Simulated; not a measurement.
# Phonons of TiRh (Pm-3m) against volume, part 2 of 2

Wanted: mode Grüneisen parameters of TiRh (Pm-3m).

DFT PBEsol, scalar-relativistic, plane waves, PAW; PAW set soft_1.

So far, highest frequency (cm⁻¹): step 2 (the dispersion) 267; step 4 (phonons at the other volume, volume ratio 0.97) 282.

### 5. Relaxing at another volume, volume ratio 1.03

The volume is scaled by 1.03 and held; symmetry leaves nothing to relax, so this is a single point. The modes can then be followed against volume.

Contents of input.yaml:

```yaml
crystal:
  lattice:
    - [3.1010794537, 0.0, 0.0]
    - [0.0, 3.1010794537, 0.0]
    - [0.0, 0.0, 3.1010794537]
  atoms:
    - { symbol: Ti, position: [0.5, 0.5, 0.5] }
    - { symbol: Rh, position: [0.0, 0.0, 0.0] }
kpoints:
  mp_grid: { grid: [16, 16, 16] }
hamiltonian:
  xc: pbesol
  pseudopotentials: { kind: paw, paw: { folder: soft_1 }, xc_functional: pbe }
scf:
  occupations: { method: methfessel_paxton, width: 0.2 }
output:
  forces: true
  stress: true
  eigenvalues: true
```

Run with:

```sh
$ dft run input.yaml --threads 4 --pin off --max-ram 10240MiB --backend cpu --events-out ev --progress --plain --runs-dir out
```

Numbers of over 12 decimals in the logs are rounded to 6 here.

What it wrote:

```text
[...]
Crystal: 2 atoms, lattice volume = 29.822 Å³
Basis set: ecut = 420 eV, 587 PW (Γ), exchange–correlation on 48×48×48 points (8 copies of the dense FFT grid, shifted against one another)
Bands: 19, of which v1, the nominal top of the filled ones, is band 15 counted from 1 (14 counted from 0)
Symmetry: 48 space group operations
[...]
k-points: 165 of 4096
[...]
--- Band table (eV; the first three rows and the last of 165) ---
  k-point 0: bands = [... 11 lower, 16.0834, 16.0834, 16.0834, 19.2337, 19.2337, 20.9316, 20.9316, 20.9316]
  k-point 1: bands = [... 11 lower, 16.0704, 16.0704, 16.1041, 19.1736, 19.2557, 20.8073, 20.8073, 20.8990]
  k-point 2: bands = [... 11 lower, 16.0342, 16.0342, 16.1642, 18.9992, 19.3166, 20.4858, 20.4858, 20.8049]
  k-point 164: bands = [... 11 lower, 16.6057, 16.6057, 16.6057, 17.6750, 17.6750, 20.8828, 20.8828, 26.5892]
[key lines of the parts left out:]
SCF converged after 9 iterations
Free energy (F): -8814.125675 eV
Fermi energy:    18.473744 eV
P = ⅓ Tr σ = -5.7457 GPa (-57.457 kbar)
```

The job ended after 1.1 s (4 threads of Intel Xeon 6975P-C (Granite Rapids), shared host; peak memory 0.45 GiB; 3.1 s of CPU time).

This step gave:

| Item | Value |
| --- | --- |
| pressure | -5.746 GPa |
| volume per atom | 14.91 Å³ |

The run ends at a pressure of -5.75 GPa.

### 6. Phonons at the other volume, volume ratio 1.03

The phonons are repeated at this volume on the same k and q meshes.

input.yaml, as its differences from that of step 5:

```diff
@@ -16,4 +16,11 @@
 output:
-  forces: true
-  stress: true
   eigenvalues: true
+phonons:
+  method: dfpt
+  qmesh: [4, 4, 4]
+  temperatures: { t_max: 1000, t_step: 50 }
+  qpath:
+    path:
+      - [[0.0, 0.0, 0.0], [0.0, 0.5, 0.0], [0.5, 0.5, 0.0], [0.0, 0.0, 0.0], [0.5, 0.5, 0.5], [0.0, 0.5, 0.0]]
+      - [[0.5, 0.5, 0.5], [0.5, 0.5, 0.0]]
+    npoints: 10
```

What it wrote:

```text
[...]
Crystal: 2 atoms, lattice volume = 29.822 Å³
Basis set: ecut = 420 eV, 587 PW (Γ), exchange–correlation on 48×48×48 points (8 copies of the dense FFT grid, shifted against one another)
Bands: 19, of which v1, the nominal top of the filled ones, is band 15 counted from 1 (14 counted from 0)
Symmetry: 48 space group operations
k-points: 165 of 4096
[...]
k-point 164: bands = [... 11 lower, 16.6057, 16.6057, 16.6057, 17.6750, 17.6750, 20.8828, 20.8828, 26.5892]
[...]
ASR residual: 5.144e-5 → 0.000e0 eV/Å²; symmetrization residual: 3.503e-6 eV/Å²
  ASR residual per site (eV/Å²): 2.23e-5 5.14e-5
  Γ frequencies (cm⁻¹): 0.00 0.00 0.00 177.64 177.64 177.64
--- Phonons (arbitrary-q DFPT): 10 irreducible q on the 4×4×4 mesh ---
[...]
interpolated dispersion: 62 rows × 6 modes
[...]
[key lines of the parts left out:]
SCF converged after 10 iterations
Free energy (F): -8814.125675 eV
Fermi energy:    18.473762 eV
```

Wall time 5.3 min (4 threads); peak memory 3.4 GiB; 20 min of CPU time.

Numbers from this step:

```
sum-rule residual before enforcement                               : 5.14e-5 eV/Å²
lowest frequency on the path                                       : -95.33 cm⁻¹
highest frequency                                                  : 252.9 cm⁻¹
highest optical zone-centre mode (no LO-TO term)                   : 177.6 cm⁻¹
lowest optical zone-centre mode                                    : 177.6 cm⁻¹
lowest mode on the q mesh (acoustic ones at the zone centre apart) : -95.33 cm⁻¹
```

Frequencies (cm⁻¹) solved at each irreducible wavevector; negative means imaginary. Frequencies by wavevector, by row:

| q in reciprocal lattice units | star | mode 1 | mode 2 | mode 3 | mode 4 | mode 5 | mode 6 |
| --- | --- | --- | --- | --- | --- | --- | --- |
| 0 0 0 | 1 | 0 | 0 | 0 | 177.6 | 177.6 | 177.6 |
| 0 0 0.25 | 6 | 60 | 60 | 88.9 | 169.9 | 169.9 | 186.1 |
| 0 0 -0.5 | 3 | 51.9 | 51.9 | 119 | 160.6 | 160.6 | 248.5 |
| 0 0.25 0.25 | 12 | -11.8 | 60.6 | 71.4 | 162.7 | 194.9 | 201.5 |
| 0 0.25 -0.5 | 12 | -49.8 | 55 | 66 | 161.8 | 203.2 | 251.3 |
| 0 -0.5 -0.5 | 3 | 31.7 | 31.7 | 46.8 | 160.8 | 233.2 | 233.2 |
| 0.25 0.25 0.25 | 8 | -95.3 | -15.4 | -15.4 | 192 | 192 | 192 |
| 0.25 0.25 -0.5 | 12 | -53.5 | 64.6 | 72.1 | 187.7 | 189.5 | 241.8 |
| 0.25 -0.5 -0.5 | 6 | 23.4 | 72.3 | 72.3 | 185.7 | 229.3 | 229.3 |
| -0.5 -0.5 -0.5 | 1 | 70.8 | 70.8 | 70.8 | 220.5 | 220.5 | 220.5 |

The highest optical zone-centre mode (no LO-TO term) is 177.6 cm⁻¹, -15.7 cm⁻¹ against the base run.

### 7. Grüneisen parameters

The Grüneisen parameter of a mode is minus the logarithmic change of its frequency with volume, −d ln ω / d ln V; weighted by heat capacity it gives the expansion.

This step gave:

- bulk modulus: 208.2 GPa

The phonon branches at the labelled points (cm⁻¹):

| point | branch 1 | branch 2 | branch 3 | branch 4 | branch 5 | branch 6 |
| --- | --- | --- | --- | --- | --- | --- |
| Γ | 0 | 0 | 0 | 193 | 193 | 193 |
| X | 63 | 63 | 129 | 171 | 171 | 259 |
| M | 36 | 36 | 63 | 173 | 252 | 252 |
| Γ | 0 | 0 | 0 | 193 | 193 | 193 |
| R | 87 | 87 | 87 | 233 | 233 | 233 |
| X | 63 | 63 | 129 | 171 | 171 | 259 |
| jump to R | 87 | 87 | 87 | 233 | 233 | 233 |
| M | 36 | 36 | 63 | 173 | 252 | 252 |

The same for volume x 0.97:

| point | branch 1 | branch 2 | branch 3 | branch 4 | branch 5 | branch 6 |
| --- | --- | --- | --- | --- | --- | --- |
| Γ | 0 | 0 | 0 | 209 | 209 | 209 |
| X | 73 | 73 | 140 | 181 | 181 | 269 |
| M | 38 | 38 | 78 | 185 | 271 | 271 |
| Γ | 0 | 0 | 0 | 209 | 209 | 209 |
| R | 102 | 102 | 102 | 245 | 245 | 245 |
| X | 73 | 73 | 140 | 181 | 181 | 269 |
| R | 102 | 102 | 102 | 245 | 245 | 245 |
| M | 38 | 38 | 78 | 185 | 271 | 271 |

The same for volume x 1.03:

| point | branch 1 | branch 2 | branch 3 | branch 4 | branch 5 | branch 6 |
| --- | --- | --- | --- | --- | --- | --- |
| Γ | 0 | 0 | 0 | 178 | 178 | 178 |
| X | 52 | 52 | 119 | 161 | 161 | 248 |
| M | 32 | 32 | 47 | 161 | 233 | 233 |
| Γ | 0 | 0 | 0 | 178 | 178 | 178 |
| R | 71 | 71 | 71 | 220 | 220 | 220 |
| X | 52 | 52 | 119 | 161 | 161 | 248 |
| R | 71 | 71 | 71 | 220 | 220 | 220 |
| M | 32 | 32 | 47 | 161 | 233 | 233 |

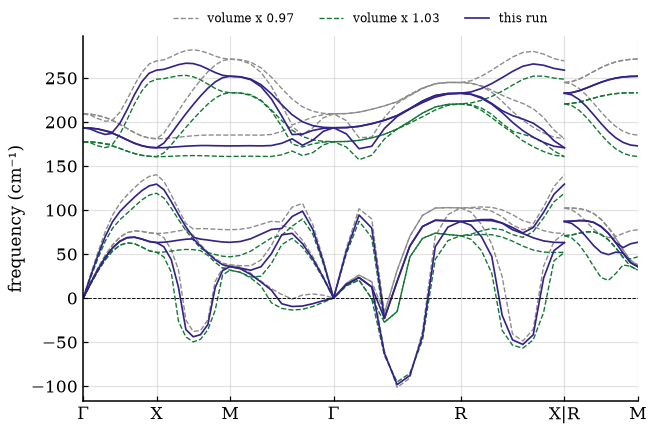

Phonon branches along the path; dashed: volume x 0.97 and volume x 1.03.

### 8. Results

```
bulk modulus : 208 GPa
```

No expansion is given, because modes are imaginary at one volume or more. The highest optical mode at Γ goes from 209 to 178 cm⁻¹ as the cell grows, a Grüneisen parameter of 2.72. Branches are matched by rank, so values near crossings are rough. With no gap, or one that is small against the smearing, the frequencies hang on the k mesh and the smearing, most of all near Kohn anomalies. The phonon runs are without spin polarisation, although the cell has an odd electron count. The PAW files were made for PBE and serve the other functionals too.

[Logs are printed without paths, hosts, clocks, repeated set-up lines and the standing remarks that a program may print on its own settings, such as how far it seeks lower states.]

[Hosts, paths, dates, database ids (printed as entryN), source tags and the programs' standing remarks are cut or masked in the printed files.]
